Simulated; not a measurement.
# The complex V_S-H in MgS (F-43m) at charge +1, part 2 of 2

Aim: the structure, spin and electronic states of V_S-H in MgS (F-43m) with charge +1. The model is a cell of 54 host atoms with 1 S taken out and 1 H put in.

Plane-wave PAW DFT, r2SCAN; relaxation and single points of a defect supercell at fixed charge in a uniform background.

So far. Step 2 (Geometry, r2SCAN): Neighbours of the added atoms: H54: Mg28 1.88, Mg44 1.88, Mg32 3.12 Å.

## Step 3: Single point

Level of this step: plane-wave PAW DFT, r2SCAN; single point of a charged defect supercell on the structure relaxed with r2SCAN; PAW set soft_1.

The relaxed structure is kept and the sampling changed to a 2×2×2 shifted mesh. This run also reports how far each state near the gap is spread, and the spin density at the nuclei.

The sampling is now a 2×2×2 shifted mesh.

The input, qp1_M2.point/input.yaml:

```yaml
crystal:
  checkpoint: "../qp1_M2.relax.run"
  host: checkpoint
total_charge: 1
basis:
  ecutwfc: 500
  xc_grid: 2
hamiltonian:
  xc: r2scan
  pseudopotentials: { kind: paw, paw: { folder: soft_1 } }
kpoints:
  mp_grid: { grid: [2, 2, 2], shift: [0.5, 0.5, 0.5] }
magnetization:
  spin_polarized: true
  initial_magnetization: 2
  spin_locking: { lock_magnetization: hard }
scf:
  occupations: { method: fermi_dirac, width: 0.01 }
  max_iter: 100
output:
  forces: true
  eigenvalues: true
  charged_corrections:
    epsilon: 4.14
    static_epsilon: 6.73
    defect_position: [0.416667, 0.416667, 0.416667]
  eigenstates: { localisation: true }
  populations: true
  efg: {}
  band_densities: [{ bands: [v1, v1] }, { bands: [c1, c1] }]
  write_density: true
  write_potential: true
  volumetric_format: npy
checkpoint:
  read: "../qp1_M2.relax.run"
  write: "../qp1_M2.point.run"
  compress: false
  write_wavefunctions: false
  write_every: 100000
```

Run with:

```console
> dft run input.yaml --threads 4 --pin off --max-ram 15073MiB --backend cpu --events-out ev --progress --plain --runs-dir out
```

Numbers of over 12 decimals in the logs are rounded to 6 here.

Output:

```text
[...]
crystal.checkpoint: the structure is that of <dir>, a `relax` run, at its step 13: its result, under r2scan at a charge of 1 e; 54 atoms read, 0 with a starting moment; crystal.structure_sha256 for this input is
[...]
Crystal: 54 atoms, lattice volume = 1226.153 Å³
Basis set: ecut = 500 eV, 30923 PW (Γ), exchange–correlation on 180×180×180 points (8 copies of the dense FFT grid, shifted against one another)
Bands: 268, of which v1, the nominal top of the filled ones, is band 213 counted from 1 (212 counted from 0)
Symmetry: 1 space group operations
[...]
k-points: 4 of 8 (time reversal used)
[...]
Stability of the state it starts from, as read at its close in the collinear treatment: not read, because the mixer in use, unlike msr1, does not test its closes by its own steps (another_mixer); its run was given moments
Starting moments: Σ|m| = 2 μB on 54 of 54 sites; this step starts from the density that it was given
[...]
SCF iter   1: F=—  HF=-75666.523535 eV  |F-HF|=—  |Δ(HF+E_count)|=         —  Δρ=1.19e-3 (↑4.38e-4 ↓1.19e-3)  dr2=3.07e-2  dr2_τ=1.91e-4  dr2_m=3.62e-3  M=2.000 μB ∫|m|=2.110 μB  β_m=1.20  ethr=7.10e-6  ⟨swp⟩=12.5  Hψ=16392  notcnv=0  defer=39
[...]
spin=Collinear: Kerker preconditioning applied to the charge; magnetization (m = ρ↑ − ρ↓) channel mixes plain (no charge-response kernel on spin).
SCF iter   2: F=—  HF=-75666.529777 eV  |F-HF|=—  |Δ(HF+E_count)|=   6.24e-3  Δρ=7.10e-4 (↑4.90e-4 ↓7.10e-4)  dr2=2.46e-2  dr2_τ=2.12e-5  dr2_m=2.23e-4  M=2.000 μB ∫|m|=2.105 μB  β_m=1.20  ethr=7.10e-6  ⟨swp⟩=3.4  Hψ=3537  notcnv=0  defer=194  κ⁻¹=1.0e0(r=1)
[...]
SCF iter  13: F=-75666.524575 eV  HF=-75666.524575 eV  |F-HF|=1.29e-8  |Δ(HF+E_count)|=  8.00e-10  Δρ=4.71e-7 (↑4.71e-7 ↓4.36e-7)  dr2=8.82e-9  dr2_τ=5.37e-11  dr2_m=3.28e-10  M=2.000 μB ∫|m|=2.105 μB  ethr=7.99e-12  ⟨swp⟩=8.5  Hψ=12127  notcnv=0
SCF 1 converged in 13 iterations: F = -75666.524575 eV  dr2 = 8.82e-9
[...]
this state was not tested for a lower state beside it, because the mixer in use, unlike msr1, does not test its closes by its own steps (another_mixer; see scf.mixing.algorithm and scf.lower_state_search)
SCF converged after 13 iterations
Magnetization: 2.0000 μB (214.0000 up, 212.0000 down)
Absolute magnetization: 2.0990 μB (∫|ρ↑−ρ↓|, with the PAW one-centre terms)
[...]
Per-site moments (μB) at R_I (Å): [(0.000842774, 1.008545), (0.026449, 1.008545), (0.0023715, 1.009190), [... 51 left out ...]
Free energy (F): -75666.524575 eV
[...]
Internal energy: -75666.519906 eV  (E = F + TS)
E sigma→0 (E₀):  -75666.522241 eV
Entropy (-TS):   -0.004669 eV (-0.086 meV/atom)
Fermi energy:    3.969376 (↑ 6.225351, ↓ 2.604161) eV
[...]
--- Forces (eV/Å), atoms counted from 1 ---
  atom   1  Mg    -0.03388954     0.03624209    -0.02148535
  atom   2  S      0.00307701    -0.01594386    -0.00351448
  [... 9 atoms left out ...]
  atom  12  S      0.00501487     0.00311179    -0.00651045
  [... 9 atoms left out ...]
  atom  22  S      0.03552469    -0.04212190     0.01323961
  [... 4 atoms left out ...]
  atom  27  Mg     0.00521371    -0.00358298     0.02043772
  atom  28  Mg     0.00363781    -0.00269957     0.01858456
  [... 3 atoms left out ...]
  atom  32  Mg    -0.02938924     0.02427335    -0.02913426
  atom  33  S      0.02188584    -0.03485430     0.00514958
  [... 5 atoms left out ...]
  atom  39  S      0.01462978    -0.00734693    -0.00432635
  [... 3 atoms left out ...]
  atom  43  S     -0.00102609    -0.00077849     0.00058095
  atom  44  Mg     0.01294266    -0.00144849     0.00301292
  [... 9 atoms left out ...]
  atom  54  H     -0.03752278    -0.01112315    -0.03825949
  max |Σ_I F_I| component: 3.48e-2 eV/Å
--- PAW observables at the nuclei: V_zz in 10²¹ V/m², potentials from the cell's mean, atoms counted from 1 ---
  [... 22 lines on atoms farther from the defect left out ...]
  atom  12  S  V_zz =    +1.635353   η = 0.9875   by run symmetry: allowed
            electrostatic potential = -1630.037924 V   contact ρ = 19864.620803 e/Å³   contact ρ_s (e/Å³): all electrons +0.121812, valence +0.113109
  [... 18 lines on atoms farther from the defect left out ...]
  atom  22  S  V_zz =    +1.574869   η = 0.4390   by run symmetry: allowed
[...]
atom  27  Mg V_zz =    +1.142149   η = 0.7610   by run symmetry: allowed
[...]
atom  28  Mg V_zz =    +1.226212   η = 0.2615   by run symmetry: allowed
[...]
atom  32  Mg V_zz =    +1.291374   η = 0.6250   by run symmetry: allowed
[...]
atom  33  S  V_zz =    +1.351175   η = 0.4473   by run symmetry: allowed
[...]
atom  39  S  V_zz =    -0.572057   η = 0.9993   by run symmetry: allowed
[...]
atom  43  S  V_zz =    +1.641181   η = 0.9938   by run symmetry: allowed
[...]
atom  44  Mg V_zz =    +1.228484   η = 0.2664   by run symmetry: allowed
[...]
atom  54  H  V_zz =    +0.847857   η = 0.0475   by run symmetry: allowed
[...]
--- Charged-cell corrections in eV (Makov–Payne, q = +1.000 e, ε = 4.140 of the electrons, 6.730 with the ions) ---
[...]
E_corr1          = +0.469295  (monopole, q²α_M/2εL)
  F Makov-Payne    = n/a  (the rows are of the electrons' constant alone; dft place-levels tells what screens the charge)
[...]
--- Band table (eV; the first three rows and the last of 8) ---
[...]
[... further k-points left out ...]
--- Löwdin populations: 54 sites ---
  site symbol       q [e]    m [muB]
     0     Mg      8.5623    -0.0019
     1      S      7.2887     0.0399
  [... 9 atoms left out ...]
    11      S      7.2791     0.0355
  [... 9 atoms left out ...]
    21      S      7.2867     0.0583
  [... 4 atoms left out ...]
    26     Mg      8.7586     0.2518
    27     Mg      8.5612    -0.0022
  [... 3 atoms left out ...]
    31     Mg      8.7382     0.2297
    32      S      7.2875     0.0536
  [... 5 atoms left out ...]
    38      S      7.2961     0.0337
  [... 3 atoms left out ...]
    42      S      7.2786     0.0361
    43     Mg      8.5613    -0.0022
  [... 9 atoms left out ...]
    53      H      1.6655     0.0375
  spilling = 0.007682 (of n_electrons = 426.000000)
--- Band densities, each state counted as filled ---
  window                                       electrons  max residual (eV)  cut levels
  bands: [v1, v1]                    1.000000 + 1.000000             1.1e-6           0
  bands: [c1, c1]                    1.000000 + 1.000000             4.9e-4           0
```

Run time: 5.7 min. Hardware: 4 threads of Intel Xeon Platinum 8259CL at 2.50GHz (Skylake/Cascade Lake), shared host; peak memory 8.3 GiB; 22 min of CPU time.

The column dr2 measures how far the density is from self-consistency, as an energy; F and HF (Harris–Foulkes) agree once it is small.

Under r2SCAN at a 2×2×2 shifted mesh the largest force component on this structure is 0.05 eV/Å.

States next to the filling edge at the first k-point, on the run's own zero (eigenstates.tsv). The participation number counts the atoms that a state is spread over, of 54; bands count from 0.

| spin | band | energy (eV) | occupation | participation | largest share on | share |
| --- | --- | --- | --- | --- | --- | --- |
| down | 205 | 2.412 | 1.00 | 31.6 | S47 | 0.05 |
| down | 206 | 2.417 | 1.00 | 23.5 | S51 | 0.08 |
| down | 207 | 2.434 | 1.00 | 28.5 | S8 | 0.07 |
| down | 208 | 2.458 | 1.00 | 29.6 | S43 | 0.06 |
| down | 209 | 2.498 | 1.00 | 28.8 | S53 | 0.06 |
| down | 210 | 2.527 | 1.00 | 30.8 | S33 | 0.05 |
| down | 211 | 2.635 | 0.04 | 29.6 | S33 | 0.05 |
| down | 212 | 2.663 | 0.00 | 31.4 | S14 | 0.05 |
| down | 213 | 6.679 | 0.00 | 11.9 | Mg27 | 0.19 |
| down | 214 | 7.365 | 0.00 | 46.8 | Mg27 | 0.05 |
| down | 215 | 7.569 | 0.00 | 38.0 | Mg32 | 0.08 |
| up | 208 | 2.396 | 1.00 | 29.7 | S12 | 0.06 |
| up | 209 | 2.438 | 1.00 | 29.0 | S53 | 0.06 |
| up | 210 | 2.460 | 1.00 | 30.6 | S33 | 0.06 |
| up | 211 | 2.574 | 1.00 | 29.8 | S33 | 0.05 |
| up | 212 | 2.591 | 1.00 | 31.5 | S14 | 0.05 |
| up | 213 | 5.325 | 1.00 | 6.1 | Mg27 | 0.27 |
| up | 214 | 7.196 | 0.00 | 38.9 | Mg32 | 0.07 |
| up | 215 | 7.441 | 0.00 | 33.8 | Mg32 | 0.08 |
| up | 216 | 7.567 | 0.00 | 46.2 | Mg27 | 0.05 |
| up | 217 | 7.598 | 0.00 | 27.7 | Mg28 | 0.08 |
| up | 218 | 7.749 | 0.00 | 43.4 | Mg44 | 0.05 |

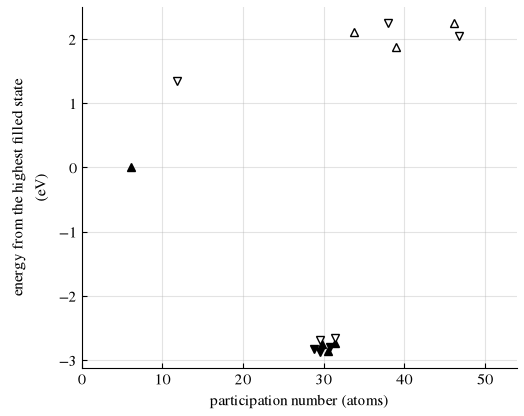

States next to the filling edge at the first k-point: energy against spread. Filled marks are occupied, open marks empty; triangles up and down are the spins.

Valence electrons by atom (Löwdin), nearest atoms first, with the excess over far atoms of the same element, which can also hold differences between inequivalent host sites (the log counts sites from 0):

| atom | distance from the centre (Å) | electrons | excess |
| --- | --- | --- | --- |
| H54 | 1.07 | 1.666 | - |
| Mg44 | 2.37 | 8.561 | -0.001 |
| Mg27 | 2.37 | 8.759 | 0.197 |
| Mg32 | 2.38 | 8.738 | 0.176 |
| Mg28 | 2.39 | 8.561 | -0.001 |
| S43 | 3.86 | 7.279 | -0.007 |
| S33 | 3.87 | 7.288 | 0.001 |
| S12 | 3.88 | 7.279 | -0.007 |

The largest moments in the atoms' spheres: Mg27 0.06, Mg32 0.05, S26 0.05, S10 0.05, H54 0.05, S16 0.04 μB.

Isotropic hyperfine couplings from the contact spin densities (Fermi contact term with core polarisation, no dipolar part), the largest:

| atom | isotope | distance from the centre (Å) | contact spin density (e/Å³) | A (MHz) |
| --- | --- | --- | --- | --- |
| H54 | 1H | 1.07 | 0.178 | 59.1 |
| Mg27 | 25Mg | 2.37 | 1.82 | -36.8 |
| Mg32 | 25Mg | 2.38 | 1.64 | -33.3 |
| S26 | 33S | 4.04 | 0.506 | 12.9 |
| S10 | 33S | 4.06 | 0.504 | 12.8 |
| S31 | 33S | 4.05 | 0.460 | 11.7 |
| S16 | 33S | 4.06 | 0.460 | 11.7 |
| S22 | 33S | 3.89 | 0.184 | 4.7 |
| S33 | 33S | 3.87 | 0.147 | 3.7 |
| S43 | 33S | 3.86 | 0.124 | 3.2 |

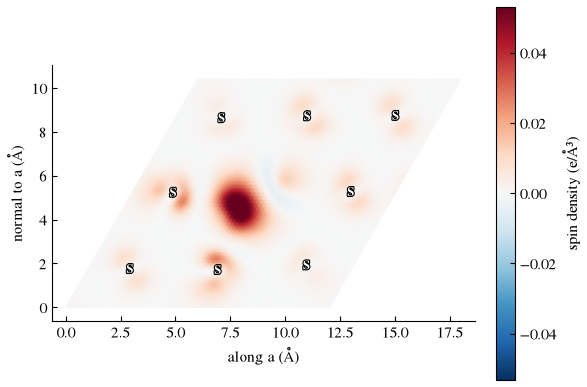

Spin density in the ac plane at fractional y = 0.417, through the centre, with atoms of S within 0.45 Å of it.

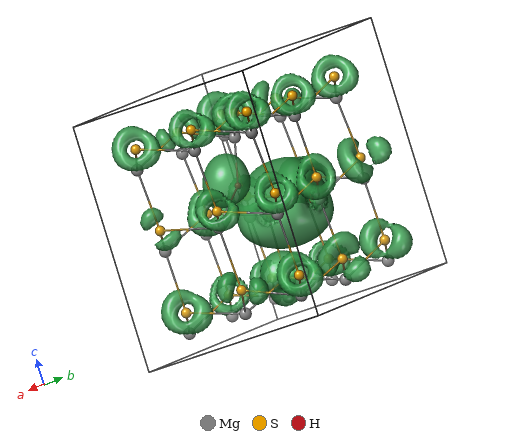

Surfaces of spin density = ±0.0083 e/Å³, which hold about 50 % of the integral of its size. The two colours are the two signs.

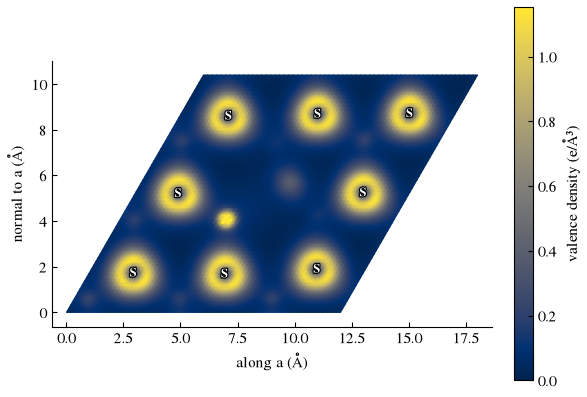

Valence density in the ac plane at fractional y = 0.417, through the centre, with atoms of S within 0.45 Å of it. It is the smooth field of the valence electrons, not physical close to the nuclei.

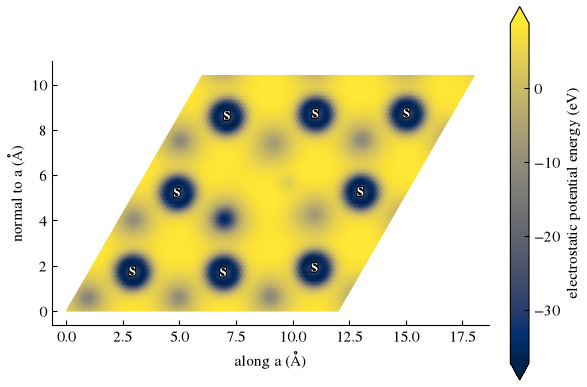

Electrostatic potential energy in the ac plane at fractional y = 0.417, through the centre, with atoms of S within 0.45 Å of it. With pseudopotentials it is smooth inside the atoms' cores, unlike the true potential.

From the caveats of place-levels on the r2SCAN run of this state at a 2×2×2 shifted mesh, each cut to its opening words:

- charge +1 (2 μB): it parts from the run at its places by a charge that spreads by about 3.6 Å along one vector (1.7 Å or more is wide), by its potential at epsilon 4.14, taken [...]
- charge +1 (2 μB): its moments are held at its close (magnetization.spin_locking), by a field of 1.365 eV a Bohr magneton, and its energy and levels are of the state that this [...]
- charge +1 (2 μB): flagged: stability check not made

## Step 4: Summary of results

```yaml
charge: +1
total_moment: 2.00 μB, locked in the input
energy_over_the_lowest_state_of_this_charge_uncorrected: 3.51 eV
energy_gained_in_the_first_finished_relaxation_of_this_state_as_set_up: 0.99 eV, from the start as set up
largest_displacement_from_the_places_given_at_the_start: 0.87 Å
atoms_nearest_to_the_centre: H 1.07, Mg 2.37, Mg 2.37, Mg 2.38, Mg 2.39, S 3.86, S 3.87, S 3.88, S 3.89 Å
states_at_the_filling_edge: filled in part
```

At charge +1 the cell relaxes by 0.99 eV from its start (a figure that depends in part on that start) in its first finished relaxation; after the last one (r2SCAN) atoms stand up to 0.87 Å from the places given at the start. place-levels (r2SCAN) holds charge +1 at 0 μB (lowest) and 2 μB (3.42 eV over the lowest), and puts (+2/+1) at 0.00 eV (with band filling) and (+1/0) at 3.21 eV above the valence top, with a gap of 4.14 eV. Another run of this charge, with another spin or start, lies 3.51 eV lower under r2SCAN at a 2×2×2 shifted mesh, so this is not the ground state. The energy fell by 0.985 eV from the randomly displaced start; against the sites as typed, H54 ends farthest off, by 0.87 Å, once the mean shift is taken out. Under r2SCAN at a 2×2×2 shifted mesh, some levels at the filling edge are filled in part, under a smearing of 0.01 eV. Under r2SCAN the spin or a carrier reads as spread out; as far as it is, those hyperfine couplings shrink as the cell grows and aren't those of a centre alone. What this leaves open: r2SCAN makes the gap too small and tends to spread out bound carriers.

[Logs are printed without paths, hosts, clocks, repeated set-up lines and the standing remarks that a program may print on its own settings, such as how far it seeks lower states.]

[Hosts, paths, dates, database ids (printed as entryN), source tags and the programs' standing remarks are cut or masked in the printed files.]

[A defect's name tells the site on which it was built; relaxed atoms can leave that site.]

[For some hosts the program warned that the k-mesh of the response run may be too coarse for force constants and the static dielectric constant; such warnings are not shown here.]
